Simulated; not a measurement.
# Infrared spectrum of BN from first principles

BN in the orthorhombic space group Fmm2; a = 2.490 Å, b = 6.556 Å and c = 4.306 Å. Zone-centre modes computed with LDA by linear response (a plane-wave cutoff of 420 eV and 12 × 12 × 12 k-points), at the computed lattice constants. Each line is drawn with a width of 8 cm⁻¹, chosen for the plot; the lines are those of transverse modes, and the longitudinal ones of polar modes lie higher.

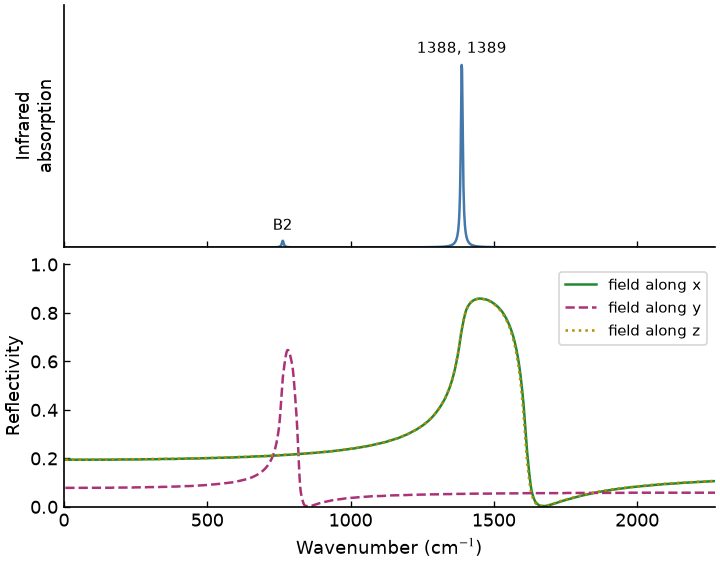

**At which wavenumber is the strongest infrared line?** 1388.5 cm⁻¹.

**How many lines does the infrared spectrum show, counting those above 3 % of the strongest?** Three, although there are 3 optical modes at the zone centre.

With the field along x more than 80 % of the light is reflected from about 1400 to 1530 cm⁻¹: the reststrahlen band. The reflectivity treats each mode as an oscillator whose damping is assumed to be 2 % of its frequency. Away from the zone centre this structure has imaginary frequencies with LDA, so it isn't stable at this level.

This is not the usual form of BN, which has the space group P6₃/mmc.

Measured cost: 33 s on 4 threads of Arm Neoverse V1, shared host (DFPT phonons, LDA, BN, 2 atoms, k-mesh 12×12×12, cutoff 420 eV).
